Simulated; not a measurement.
# ZnO: a line through a two-coordinate scan

Aim: follow the energy of ZnO (P6_3mc, No. 186; 4 atoms in the cell) along one coordinate, equal normal strain along x, y and z, with the other held at amplitude of mode 4 (91 cm⁻¹) = −0.171 Å.

Computed with an electronic-structure code (DFT PBE, scalar-relativistic, plane waves, PAW, unless a step's input says otherwise).

### Step 1. The starting structure

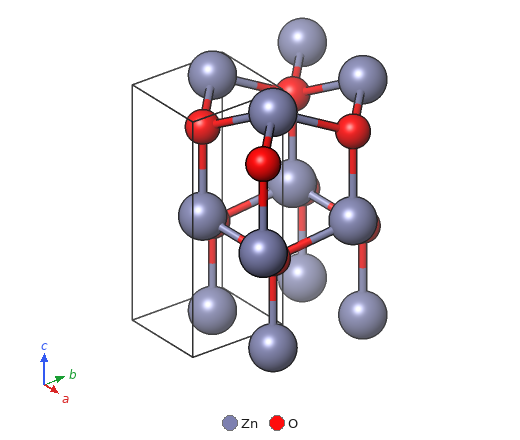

Start, viewed slightly off an axis; zinc blue, oxygen red. 2×2×1 cells are drawn. Atoms on the faces are drawn again on the opposite ones.

Structure file:

```cif
data_structure
_symmetry_space_group_name_H-M 'P6_3mc'
_symmetry_Int_Tables_number 186
_cell_length_a 3.2791
_cell_length_b 3.2791
_cell_length_c 5.2929
_cell_angle_alpha 90.000
_cell_angle_beta 90.000
_cell_angle_gamma 120.000
_cell_volume 49.29
loop_
_atom_site_label
_atom_site_type_symbol
_atom_site_symmetry_multiplicity
_atom_site_Wyckoff_symbol
_atom_site_fract_x
_atom_site_fract_y
_atom_site_fract_z
_atom_site_occupancy
Zn1 Zn 2 b 0.33333 0.66667 0.00148 1
O1 O 2 b 0.33333 0.66667 0.38062 1
```

It is the result of an earlier relaxation at this level (volume 12.32 Å³/atom; gap on the mesh: 0.75 eV).

### Step 2. The scan

The energy is mapped over a normal mode and a strain (zone-centre modes of the cell shown) (x along [1 0 0], y along [1 2 0], z along [0 0 1] of the conventional cell).

First coordinate, amplitude of mode 4 (91 cm⁻¹), largest displacement in the unstrained cell: 7 values from −0.256 Å. Second coordinate, equal normal strain along x, y and z: 7 values from −2.50 %.

Nothing else is relaxed (the pattern is fixed in fractional coordinates). Energies count from the relaxed high-symmetry cell. Points are written as (first, second).

The modes come from a phonon run on the reference cell, made beforehand.

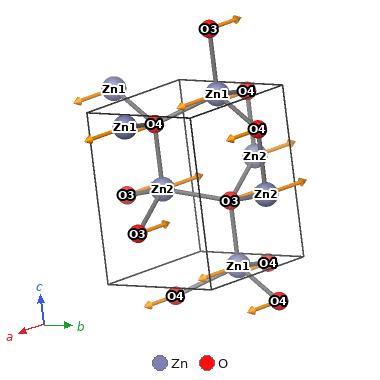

The reference structure; orange arrows give the pattern of the mode.

Displacement patterns for an amplitude of 1 (Å):

```
atom      x1     y1     z1
 Zn1   1.000  0.000  0.000
 Zn2  -1.000  0.000  0.000
  O3  -0.803  0.000  0.000
  O4   0.803  0.000  0.000
```

### Step 3. Grid point (−0.171 Å, −2.50 %)

The input, input.yaml:

```yaml
crystal:
  lattice:
    - [3.1971096224, 0.0, 0.0]
    - [-1.5985548112, 2.7687781516, 0.0]
    - [0.0, 0.0, 5.1605501399]
  atoms:
    - { symbol: Zn, position: [0.2812761568, 0.6666666667, 0.0014808809] }
    - { symbol: Zn, position: [0.7187238432, 0.3333333333, 0.5014808809] }
    - { symbol: O, position: [0.375118675, 0.6666666667, 0.3806191191] }
    - { symbol: O, position: [0.624881325, 0.3333333333, 0.8806191191] }
basis:
  ecutwfc: 520.0
kpoints:
  mp_grid: { grid: [9, 9, 6] }
hamiltonian:
  xc: pbe
scf:
  occupations: { method: gaussian, width: 0.05 }
output:
  forces: true
  stress: true
  eigenvalues: true
```

Started as:

```bash
$ dft run input.yaml --threads 1 --pin off --max-ram 2048MiB --backend cpu --events-out ev --progress --plain --runs-dir out
```

The log of the run, cut to the lines that bear on the results:

```text
Warning: RAYON_NUM_THREADS=1 ignored (pool sized by the plan → 1); use --threads N
[...]
Pseudopotentials: kind: paw
Pseudopotential: Zn, paw, valence charge 12, recommended cutoff 420 eV (normal), Zn.paw
Pseudopotential: O, paw, valence charge 6, recommended cutoff 420 eV (normal), O.paw
Functional definition: PBE
[...]
Crystal: 4 atoms, lattice volume = 45.682 Å³
Basis set: ecut = 520 eV, 1237 PW (Γ), exchange–correlation on 48×48×80 points (8 copies of the dense FFT grid, shifted against one another)
Bands: 22, of which v1, the nominal top of the filled ones, is band 18 counted from 1 (17 counted from 0)
Symmetry: 2 space group operations
Space group: P21 (ITA 4), of the structure as read, at distance tolerance 3.6e-5 Å
k-points: 164 of 486 (time reversal used)
[...]
SCF iter   1: F=—  HF=-7773.537849 eV  |F-HF|=—  |Δ(HF+E_count)|=         —  Δρ=1.49e-3  dr2=2.53e-4  ethr=1.77e-3  ⟨swp⟩=5.9  Hψ=16992  notcnv=0
[...]
SCF iter   7: F=-7773.538840 eV  HF=-7773.538840 eV  |F-HF|=3.61e-9  |Δ(HF+E_count)|=   1.71e-7  Δρ=5.87e-6  dr2=1.26e-8  ethr=2.78e-10  ⟨swp⟩=5.8  Hψ=17135  notcnv=0
[...]
SCF converged after 7 iterations
Free energy (F): -7773.538840 eV
[...]
E sigma→0 (E₀):  -7773.538840 eV
Fermi energy:    8.270011 eV
[...]
--- Forces (eV/Å), atoms counted from 1 ---
  atom   1  Zn     0.36991540     0.03962116     0.15097965
  atom   2  Zn    -0.36991540    -0.03962116     0.15097965
  atom   3  O      0.05181867     0.04163536    -0.15098695
  atom   4  O     -0.05181867    -0.04163536    -0.15098695
[...]
--- Stress (GPa, compression-positive) ---
       11.056715       1.154445       0.000000
        1.154445      11.501633      -0.000000
        0.000000      -0.000000       9.709933
  P = ⅓ Tr σ = 10.7561 GPa (107.561 kbar)
--- Band table (eV; the first three rows and the last of 164) ---
  k-point 0: bands = ["-10.5367", "-9.7375", "1.7668", "1.8951", "1.9195", "2.0781", "2.1089", "2.2656", "3.1546", "3.2973", "3.3541", "3.4699", "3.7672", "6.9442", "7.1451", "7.7533", "7.7796", "7.8544", "8.6856", "13.2561", "16.0246", "20.4041"]
[...]
```

Run time: 9.8 s. Hardware: 1 thread of Intel Xeon 6975P-C (Granite Rapids), shared host; peak memory 0.56 GiB.

On the map this point reads 174 meV.

### Step 4. Variant: xc revpbe, scf.algorithm direct_min, eigensolver.kind davidson, ecutwfc left out

input.yaml, as its differences from that of step 3:

```diff
@@ -10,4 +10,2 @@
     - { symbol: O, position: [0.624881325, 0.3333333333, 0.8806191191] }
-basis:
-  ecutwfc: 520.0
 kpoints:
@@ -15,8 +13,10 @@
 hamiltonian:
-  xc: pbe
+  xc: revpbe
 scf:
   occupations: { method: gaussian, width: 0.05 }
+  algorithm: direct_min
+  eigensolver: { kind: davidson }
 output:
   forces: true
+  eigenvalues: true
   stress: true
-  eigenvalues: true
```

Started as:

```bash
$ dft run input.yaml --threads 1 --pin off --max-ram 2048MiB --backend cpu --events-out ev --progress --plain --runs-dir out
```

The log of the run, cut to the lines that bear on the results:

```text
Warning: RAYON_NUM_THREADS=1 ignored (pool sized by the plan → 1); use --threads N
[...]
[... 3 set-up lines as earlier in the session ...]
Functional definition: revPBE
[...]
Crystal: 4 atoms, lattice volume = 45.682 Å³
Basis set: ecut = 420 eV, 905 PW (Γ), exchange–correlation on 48×48×72 points (8 copies of the dense FFT grid, shifted against one another)
Bands: 22, of which v1, the nominal top of the filled ones, is band 18 counted from 1 (17 counted from 0)
[... 2 set-up lines as earlier in the session ...]
k-points: 164 of 486 (time reversal used)
[...]
Free energy (F): -7783.661898 eV
[...]
E sigma→0 (E₀):  -7783.661898 eV
Fermi energy:    8.432458 eV
[...]
--- Forces (eV/Å), atoms counted from 1 ---
  atom   1  Zn     0.36285858     0.04061649     0.15519089
  atom   2  Zn    -0.36285858    -0.04061649     0.15519089
  atom   3  O      0.07005459     0.04237290    -0.15519230
  atom   4  O     -0.07005459    -0.04237290    -0.15519230
[...]
--- Stress (GPa, compression-positive) ---
       14.662691       1.214815       0.000000
        1.214816      15.082733      -0.000000
        0.000000      -0.000000      13.177116
  P = ⅓ Tr σ = 14.3075 GPa (143.075 kbar)
--- Band table (eV; the first three rows and the last of 164) ---
  k-point 0: bands = ["-10.4681", "-9.6811", "1.9130", "2.0366", "2.0693", "2.2211", "2.2501", "2.4071", "3.2991", "3.4418", "3.4975", "3.6126", "3.9074", "7.0777", "7.2768", "7.8848", "7.9096", "7.9859", "8.8790", "13.4608", "16.2337", "20.6107"]
[...]
```

Wall time 18 s (1 thread of Intel Xeon 6975P-C (Granite Rapids), shared host); peak memory 0.7 GiB.

```
    run     ending   energy change  pressure (GPa)  gap (eV)  force (eV/Å)  cycles   time
 step 3  converged               -            10.8      0.83          0.40       7  9.8 s
variant  converged  not comparable            14.3      0.89          0.40       6   18 s
```

A change of functional puts the total energy on another scale; the pressure goes from 10.8 to 14.3 GPa and the gap on the mesh goes from 0.83 to 0.89 eV. The cutoff changed too. Cost: 6 SCF cycles against 7, 18 s against 9.8 s.

### Step 5. The run at (−0.171 Å, −1.67 %)

input.yaml, as its differences from that of step 3:

```diff
@@ -2,5 +2,5 @@
   lattice:
-    - [3.1971096224, 0.0, 0.0]
-    - [-1.5985548112, 2.7687781516, 0.0]
-    - [0.0, 0.0, 5.1605501399]
+    - [3.2243260427, 0.0, 0.0]
+    - [-1.6121630214, 2.7923482631, 0.0]
+    - [0.0, 0.0, 5.204480977]
   atoms:
```

Started as:

```bash
$ dft run input.yaml --threads 1 --pin off --max-ram 2048MiB --backend cpu --events-out ev --progress --plain --runs-dir out
```

The log of the run, cut to the lines that bear on the results:

```text
Warning: RAYON_NUM_THREADS=1 ignored (pool sized by the plan → 1); use --threads N
[...]
[... 4 set-up lines as earlier in the session ...]
[...]
Crystal: 4 atoms, lattice volume = 46.858 Å³
Basis set: ecut = 520 eV, 1237 PW (Γ), exchange–correlation on 48×48×80 points (8 copies of the dense FFT grid, shifted against one another)
Bands: 22, of which v1, the nominal top of the filled ones, is band 18 counted from 1 (17 counted from 0)
[... 2 set-up lines as earlier in the session ...]
k-points: 164 of 486 (time reversal used)
[...]
SCF converged after 7 iterations
Free energy (F): -7773.601922 eV
[...]
E sigma→0 (E₀):  -7773.601922 eV
Fermi energy:    7.853900 eV
[...]
--- Forces (eV/Å), atoms counted from 1 ---
  atom   1  Zn     0.36339418     0.03811421     0.13127013
  atom   2  Zn    -0.36339418    -0.03811421     0.13127013
  atom   3  O      0.00502089     0.03928135    -0.13127845
  atom   4  O     -0.00502089    -0.03928135    -0.13127845
[...]
--- Stress (GPa, compression-positive) ---
        6.685823       0.870821       0.000000
        0.870821       7.170499       0.000000
        0.000000       0.000000       5.698641
  P = ⅓ Tr σ = 6.5183 GPa (65.183 kbar)
--- Band table (eV; the first three rows and the last of 164) ---
  k-point 0: bands = ["-10.7185", "-9.9609", "1.5268", "1.6320", "1.6946", "1.8206", "1.8375", "1.9852", "2.8142", "2.9508", "3.0023", "3.1118", "3.4030", "6.5815", "6.7737", "7.3669", "7.3896", "7.4553", "8.2525", "12.7673", "15.5432", "19.8880"]
[...]
```

Run time: 9.9 s. Hardware: 1 thread of Intel Xeon 6975P-C (Granite Rapids), shared host; peak memory 0.56 GiB.

That is 111 meV from the zero.

### Step 6. Point (−0.171 Å, −0.83 %)

input.yaml, as its differences from that of step 5:

```diff
@@ -2,5 +2,5 @@
   lattice:
-    - [3.2243260427, 0.0, 0.0]
-    - [-1.6121630214, 2.7923482631, 0.0]
-    - [0.0, 0.0, 5.204480977]
+    - [3.2518703718, 0.0, 0.0]
+    - [-1.6259351859, 2.8162023518, 0.0]
+    - [0.0, 0.0, 5.2489411013]
   atoms:
```

Started as:

```bash
$ dft run input.yaml --threads 1 --pin off --max-ram 2048MiB --backend cpu --events-out ev --progress --plain --runs-dir out
```

The log of the run, cut to the lines that bear on the results:

```text
Warning: RAYON_NUM_THREADS=1 ignored (pool sized by the plan → 1); use --threads N
[...]
[... 4 set-up lines as earlier in the session ...]
[...]
Crystal: 4 atoms, lattice volume = 48.069 Å³
Basis set: ecut = 520 eV, 1291 PW (Γ), exchange–correlation on 50×50×80 points (8 copies of the dense FFT grid, shifted against one another)
Bands: 22, of which v1, the nominal top of the filled ones, is band 18 counted from 1 (17 counted from 0)
[... 2 set-up lines as earlier in the session ...]
k-points: 164 of 486 (time reversal used)
[...]
SCF converged after 7 iterations
Free energy (F): -7773.636443 eV
[...]
E sigma→0 (E₀):  -7773.636443 eV
Fermi energy:    7.447996 eV
[...]
--- Forces (eV/Å), atoms counted from 1 ---
  atom   1  Zn     0.35664247     0.03666235     0.11286289
  atom   2  Zn    -0.35664247    -0.03666235     0.11286289
  atom   3  O     -0.03873148     0.03703470    -0.11287616
  atom   4  O      0.03873148    -0.03703470    -0.11287616
[...]
--- Stress (GPa, compression-positive) ---
        2.746422       0.611548       0.000000
        0.611548       3.265139       0.000000
        0.000000       0.000000       2.088462
  P = ⅓ Tr σ = 2.7000 GPa (27.000 kbar)
--- Band table (eV; the first three rows and the last of 164) ---
  k-point 0: bands = ["-10.8974", "-10.1800", "1.2809", "1.3707", "1.4639", "1.5680", "1.5808", "1.7069", "2.4780", "2.6089", "2.6552", "2.7588", "3.0460", "6.2284", "6.4122", "6.9905", "7.0097", "7.0668", "7.8292", "12.2875", "15.0715", "19.3809"]
[...]
```

Wall time 9.9 s (1 thread of Intel Xeon 6975P-C (Granite Rapids), shared host); peak memory 0.56 GiB.

That is 76 meV from the zero.

### Step 7. Point (−0.171 Å, 0.00 %)

input.yaml, as its differences from that of step 6:

```diff
@@ -2,5 +2,5 @@
   lattice:
-    - [3.2518703718, 0.0, 0.0]
-    - [-1.6259351859, 2.8162023518, 0.0]
-    - [0.0, 0.0, 5.2489411013]
+    - [3.2790867922, 0.0, 0.0]
+    - [-1.6395433961, 2.8397724632, 0.0]
+    - [0.0, 0.0, 5.2928719384]
   atoms:
```

Started as:

```bash
$ dft run input.yaml --threads 1 --pin off --max-ram 2048MiB --backend cpu --events-out ev --progress --plain --runs-dir out
```

The log of the run, cut to the lines that bear on the results:

```text
Warning: RAYON_NUM_THREADS=1 ignored (pool sized by the plan → 1); use --threads N
[...]
[... 4 set-up lines as earlier in the session ...]
[...]
Crystal: 4 atoms, lattice volume = 49.286 Å³
Basis set: ecut = 520 eV, 1315 PW (Γ), exchange–correlation on 50×50×80 points (8 copies of the dense FFT grid, shifted against one another)
Bands: 22, of which v1, the nominal top of the filled ones, is band 18 counted from 1 (17 counted from 0)
[... 1 set-up line as earlier in the session ...]
Space group: P21 (ITA 4), of the structure as read, at distance tolerance 3.7e-5 Å
k-points: 164 of 486 (time reversal used)
[...]
SCF converged after 7 iterations
Free energy (F): -7773.643930 eV
[...]
E sigma→0 (E₀):  -7773.643930 eV
Fermi energy:    7.061544 eV
[...]
--- Forces (eV/Å), atoms counted from 1 ---
  atom   1  Zn     0.34982648     0.03529161     0.09611585
  atom   2  Zn    -0.34982648    -0.03529161     0.09611585
  atom   3  O     -0.07862227     0.03493690    -0.09612820
  atom   4  O      0.07862227    -0.03493690    -0.09612820
[...]
--- Stress (GPa, compression-positive) ---
       -0.712442       0.380401       0.000000
        0.380401      -0.165479       0.000000
        0.000000       0.000000      -1.076648
  P = ⅓ Tr σ = -0.6515 GPa (-6.515 kbar)
--- Band table (eV; the first three rows and the last of 164) ---
  k-point 0: bands = ["-11.0693", "-10.3897", "1.0383", "1.1171", "1.2240", "1.3065", "1.3689", "1.4370", "2.1540", "2.2794", "2.3207", "2.4188", "2.7049", "5.8927", "6.0687", "6.6327", "6.6484", "6.6978", "7.4253", "11.8275", "14.6202", "18.8945"]
[...]
```

Wall time 11 s (1 thread of Intel Xeon 6975P-C (Granite Rapids), shared host); peak memory 0.57 GiB.

Energy on the map's scale: 69 meV.

(Continued in part 2 of 2.)
